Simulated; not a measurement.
# Charge state +2 of Co_Li in LiF (Fm-3m), part 2 of 2

How does the lattice of LiF (Fm-3m) respond to Co_Li at charge +2, and which states lie at the filling edge? The model is a cell of 54 host atoms with 1 Li taken out and 1 Co put in.

Plane-wave PAW DFT, PBEsol; relaxation and single points of a defect supercell at fixed charge in a uniform background.

So far: The starting structure; Relaxation, PBEsol.

**3. Single point on the relaxed structure**

Level of this step: plane-wave PAW DFT, PBEsol; single point of a charged defect supercell on the structure relaxed with PBEsol; PAW set soft_1.

The relaxed structure is kept and the sampling changed to a 2×2×2 shifted mesh. This run also reports how far each state near the gap is spread, and the spin density at the nuclei.

The sampling is now a 2×2×2 shifted mesh.

The input, qp2_M4.point/input.yaml:

```yaml
crystal:
  checkpoint: "../qp2_M4.relax.run"
  host: checkpoint
total_charge: 2
basis:
  ecutwfc: 420
  xc_grid: 2
hamiltonian:
  xc: pbesol
  pseudopotentials: { kind: paw, paw: { folder: soft_1 }, xc_functional: pbe }
kpoints:
  mp_grid: { grid: [2, 2, 2], shift: [0.5, 0.5, 0.5] }
magnetization:
  spin_polarized: true
  initial_magnetization: 4
  spin_locking: { lock_magnetization: hard }
scf:
  occupations: { method: fermi_dirac, width: 0.01 }
  max_iter: 80
output:
  forces: true
  eigenvalues: true
  charged_corrections:
    epsilon: 2.09
    static_epsilon: 9.46
    defect_position: [0.666667, 0.666667, 0.333333]
  eigenstates: { localisation: true }
  populations: true
  efg: {}
checkpoint:
  read: "../qp2_M4.relax.run"
  write: "../qp2_M4.point.run"
  compress: false
  write_wavefunctions: false
  write_every: 100000
```

Launch:

```bash
> dft run input.yaml --threads 4 --pin off --max-ram 7536MiB --backend cpu --events-out ev --progress --plain --runs-dir out
```

Numbers of over 12 decimals in the logs are rounded to 6 here.

Log:

```text
[...]
crystal.checkpoint: the structure is that of <dir>, a `relax` run, at its step 26: its result, under pbesol at a charge of 2 e; 54 atoms read, 1 with a starting moment; crystal.structure_sha256 for this input is
[...]
Crystal: 54 atoms, lattice volume = 434.138 Å³
Basis set: ecut = 420 eV, 8441 PW (Γ), exchange–correlation on 120×120×120 points (8 copies of the dense FFT grid, shifted against one another)
Bands: 197, of which v1, the nominal top of the filled ones, is band 141 counted from 1 (140 counted from 0)
Symmetry: 1 space group operations
[...]
k-points: 4 of 8 (time reversal used)
[...]
Stability of the state it starts from, as read at its close in the collinear treatment: not read negative (Ritz values of 1 − χ₀K, real part plus size of imaginary part, from 0.095 to 0.15, by its mixing steps under no symmetry); [...]
Starting moments: Σ|m| = 4 μB on 1 of 54 sites; this step starts from the density that it was given
[...]
iter 1 solved again at ethr=9.02e-7 eV; its pass at ethr=3.10e-3 eV (dr2=2.54e-3 eV) is discarded
[...]
SCF iter  10: F=-32071.402190 eV  HF=-32071.402190 eV  |F-HF|=2.21e-8  |Δ(HF+E_count)|=   2.29e-8  Δρ=2.43e-6 (↑8.88e-7 ↓2.43e-6)  dr2=3.43e-8  dr2_m=3.56e-9  M=4.000 μB ∫|m|=4.065 μB  ethr=3.55e-11  ⟨swp⟩=11.9  Hψ=8012  notcnv=0
SCF 1 converged in 10 iterations: F = -32071.402190 eV  dr2 = 3.43e-8
[...]
SCF converged after 10 iterations
[...]
Magnetization: 4.0000 μB (143.0000 up, 139.0000 down)
Absolute magnetization: 4.0648 μB (∫|ρ↑−ρ↓|, with the PAW one-centre terms)
[...]
Per-site moments (μB) at R_I (Å): [(0.00065505, 0.800799), (0.00185179, 0.789306), (-2.1584534304701927e-6, 0.828095), [... 51 left out ...]
Free energy (F): -32071.402190 eV
[...]
Internal energy: -32071.401806 eV  (E = F + TS)
E sigma→0 (E₀):  -32071.401998 eV
Entropy (-TS):   -0.000383 eV (-0.007 meV/atom)
Fermi energy:    2.730231 (↑ 6.071232, ↓ 2.730231) eV
[...]
--- Forces (eV/Å), atoms counted from 1 ---
  atom   1  Li    -0.00027041    -0.00086476    -0.00182809
  atom   2  F     -0.00098791    -0.00253016    -0.00044480
  [... 12 atoms left out ...]
  atom  15  Li    -0.00497371    -0.00084733    -0.00247537
  [... 12 atoms left out ...]
  atom  28  F     -0.01471007    -0.00605536    -0.00939695
  [... 3 atoms left out ...]
  atom  32  F     -0.01291564    -0.00782113    -0.00628878
  [... 1 atom left out ...]
  atom  34  F     -0.00083555     0.01810899     0.01861045
  [... 2 atoms left out ...]
  atom  37  Li     0.00017328    -0.00040638    -0.00055382
  [... 6 atoms left out ...]
  atom  44  F     -0.00082756    -0.01740261    -0.02005365
  [... 1 atom left out ...]
  atom  46  F      0.01313719     0.00633725     0.00570664
  atom  47  Li    -0.00011185    -0.00121884     0.00051617
  [... 2 atoms left out ...]
  atom  50  F      0.01447640     0.00658596     0.01551785
  atom  51  Co     0.00162292     0.00059106    -0.00424949
  [... 3 atoms left out ...]
  max |Σ_I F_I| component: 2.45e-5 eV/Å
--- PAW observables at the nuclei: V_zz in 10²¹ V/m², potentials from the cell's mean, atoms counted from 1 ---
  [... 28 lines on atoms farther from the defect left out ...]
  atom  15  Li V_zz =    -0.066685   η = 0.9958   by run symmetry: allowed
            electrostatic potential = -167.231748 V   contact ρ = 92.992223 e/Å³   contact ρ_s (e/Å³): all electrons -0.001684, valence -0.001676
  [... 24 lines on atoms farther from the defect left out ...]
  atom  28  F  V_zz =    +7.032487   η = 0.4883   by run symmetry: allowed
[...]
atom  32  F  V_zz =    +7.033541   η = 0.4894   by run symmetry: allowed
[...]
atom  34  F  V_zz =    +6.422037   η = 0.0090   by run symmetry: allowed
[...]
atom  37  Li V_zz =    +0.065443   η = 0.9901   by run symmetry: allowed
[...]
atom  44  F  V_zz =    +6.421341   η = 0.0090   by run symmetry: allowed
[...]
atom  46  F  V_zz =    +7.034056   η = 0.4897   by run symmetry: allowed
[...]
atom  47  Li V_zz =    +0.065522   η = 0.9879   by run symmetry: allowed
[...]
atom  50  F  V_zz =    +7.031757   η = 0.4881   by run symmetry: allowed
[...]
atom  51  Co V_zz =   +21.122657   η = 0.0524   by run symmetry: allowed
[...]
--- Charged-cell corrections in eV (Makov–Payne, q = +2.000 e, ε = 2.090 of the electrons, 9.460 with the ions) ---
[...]
E_corr1          = +5.256127  (monopole, q²α_M/2εL)
  F Makov-Payne    = n/a  (the rows are of the electrons' constant alone; dft place-levels tells what screens the charge)
[...]
--- Band table (eV; the first three rows and the last of 8) ---
[...]
[... further k-points left out ...]
--- Löwdin populations: 54 sites ---
  site symbol       q [e]    m [muB]
     0     Li      2.2117     0.0006
     1      F      7.7146     0.0018
  [... 12 atoms left out ...]
    14     Li      2.2191    -0.0004
  [... 12 atoms left out ...]
    27      F      7.6080     0.1266
  [... 3 atoms left out ...]
    31      F      7.6082     0.1264
  [... 1 atom left out ...]
    33      F      7.5637     0.1834
  [... 2 atoms left out ...]
    36     Li      2.2191    -0.0004
  [... 6 atoms left out ...]
    43      F      7.5636     0.1835
  [... 1 atom left out ...]
    45      F      7.6082     0.1264
    46     Li      2.2191    -0.0004
  [... 2 atoms left out ...]
    49      F      7.6080     0.1267
    50     Co     15.2879     3.0803
  [... 3 atoms left out ...]
  spilling = 0.005514 (of n_electrons = 282.000000)
```

Run time: 80 s. Hardware: 4 threads of Arm Neoverse V1, shared host; peak memory 2 GiB.

Reading the cycles: dr2 is the Hartree energy of the density residual (eV), the measure of convergence; HF is the Harris–Foulkes estimate of the energy, which meets the free energy F at convergence.

Under PBEsol at a 2×2×2 shifted mesh the largest force component on this structure is 0.02 eV/Å.

From eigenstates.tsv, first k-point; energies on the run's zero. The participation number counts the atoms that a state is spread over, of 54; bands count from 0.

```csv
spin,band,energy (eV),occupation,participation,largest share on,share
down,133,1.377,1.00,18.1,F16,0.09
down,134,1.421,1.00,17.4,F26,0.08
down,135,1.434,1.00,15.7,F24,0.11
down,136,1.478,1.00,20.8,F10,0.07
down,137,1.484,1.00,20.2,F52,0.07
down,138,2.667,1.00,1.6,Co51,0.80
down,139,2.795,0.00,1.5,Co51,0.80
down,140,2.797,0.00,1.5,Co51,0.81
down,141,4.327,0.00,2.0,Co51,0.69
down,142,4.919,0.00,1.8,Co51,0.74
down,143,10.207,0.00,31.1,Co51,0.09
up,137,1.417,1.00,17.2,F26,0.09
up,138,1.433,1.00,16.4,F26,0.10
up,139,1.474,1.00,20.7,F10,0.07
up,140,1.483,1.00,21.8,F52,0.06
up,141,1.885,1.00,4.2,Co51,0.43
up,142,2.126,1.00,3.7,Co51,0.47
up,143,10.010,0.00,24.4,Co51,0.12
up,144,11.521,0.00,48.3,Co51,0.04
up,145,12.012,0.00,40.5,F34,0.06
up,146,12.064,0.00,47.3,Co51,0.03
up,147,12.114,0.00,38.6,F32,0.05
```

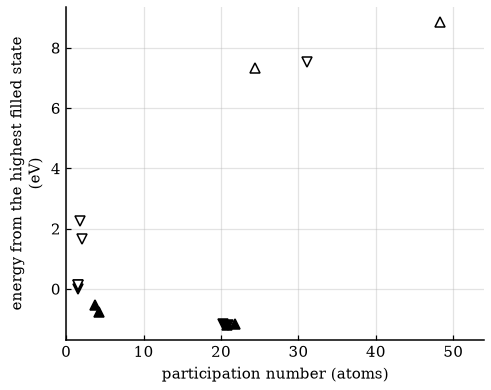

States next to the filling edge at the first k-point: energy against spread. Filled marks are occupied, open marks empty; triangles up and down are the spins.

Under PBEsol at the first k-point of a 2×2×2 shifted mesh, the highest filled state is spin down, spread over 2 of 54 atoms, and the lowest empty one, 0.13 eV above it, is spin down, spread over 2 of 54 atoms.

Löwdin populations of the atoms near the centre, and their excess over far atoms of the same element, which can also hold differences between inequivalent host sites (the log counts sites from 0):

```csv
atom,distance from the centre (Å),electrons,excess
Co51,0.01,15.288,-
F34,1.86,7.564,-0.151
F44,1.88,7.564,-0.152
F46,1.94,7.608,-0.107
F50,1.94,7.608,-0.107
F28,1.94,7.608,-0.107
F32,1.94,7.608,-0.107
Li15,2.95,2.219,0.005
```

The largest moments in the atoms' spheres: Co51 2.95, F44 0.16, F34 0.16, F28 0.11, F50 0.11, F46 0.11 μB.

Contact couplings A = (2/3) μ0 ge μB gN μN ρs / (2S h), for each element's most abundant magnetic isotope:

```csv
atom,isotope,distance from the centre (Å),contact spin density (e/Å³),A (MHz)
Co51,59Co,0.01,-4.09,-160.3
F44,19F,1.88,0.449,69.9
F34,19F,1.86,0.448,69.9
F50,19F,1.94,0.441,68.7
F28,19F,1.94,0.440,68.7
F32,19F,1.94,0.440,68.7
F46,19F,1.94,0.440,68.6
F12,19F,4.48,0.00434,0.7
F18,19F,4.46,0.00434,0.7
F4,19F,4.46,0.00431,0.7
```

From the caveats of place-levels on the PBEsol run of this state at a 2×2×2 shifted mesh, each cut to its opening words:

- charge +2 (4 μB): it parts from the run that its charge is read beside by 2 carriers, of which the mean alone is read, by its potential at epsilon 2.09, taken for that of held [...]
- charge +2 (4 μB): its alignment with the host at atomic sites is doubtful: the cell is too small to show whether the defect's potential has decayed: take a larger one

**4. What came out**

- charge: +2
- total moment: 4.00 μB, locked in the input
- energy over the lowest state of this charge, uncorrected: 0.50 eV
- energy gained in the first finished relaxation of this state as set up: 1.65 eV, from the randomly displaced start
- largest displacement from the ideal sites: 0.13 Å
- neighbours of Co51: F 1.87, F 1.87, F 1.94, F 1.94, F 1.94, F 1.94 Å
- correction by place-levels, image charge and alignment (PBEsol): 2.08 eV
- move of Co51 off its site: 0.00 Å
- highest filled state at the first k-point: spin down, spread over 2 of 54 atoms
- lowest empty state at the first k-point: 0.13 eV above it, spin down, spread over 2 of 54 atoms
- largest moment in an atom's sphere: 2.95 μB on Co51
- largest contact hyperfine coupling: -160 MHz (59Co, Co51)

At charge +2 the cell relaxes by 1.65 eV from its start (a figure that depends in part on that start) in its first finished relaxation; after the last one (PBEsol) atoms stand up to 0.13 Å from the ideal sites; at the first k-point the highest filled state is spread over 2 of 54 atoms and the lowest empty one lies 0.13 eV above it. place-levels (PBEsol) holds charge +2 at 0 μB (lowest), 4 μB (0.59 eV over the lowest) and 2 μB (0.62 eV over the lowest), and puts (+2/+1) at 1.93 eV above the valence top, with a gap of 9.06 eV. Another run of this charge, with another spin or start, lies 0.50 eV lower under PBEsol at a 2×2×2 shifted mesh, so this is not the ground state. The energy fell by 1.651 eV from the randomly displaced start; against the sites as typed, Li35 ends farthest off, by 0.13 Å, once the mean shift is taken out. Keep in mind: the images are only 8.5 Å apart; PBEsol makes the gap too small and tends to spread out bound carriers.

[Logs are printed without paths, hosts, clocks, repeated set-up lines and the standing remarks that a program may print on its own settings, such as how far it seeks lower states.]

[Hosts, paths, dates, database ids (printed as entryN), source tags and the programs' standing remarks are cut or masked in the printed files.]

[A defect's name tells the site on which it was built; relaxed atoms can leave that site.]

[For some hosts the program warned that the k-mesh of the response run may be too coarse for force constants and the static dielectric constant; such warnings are not shown here.]
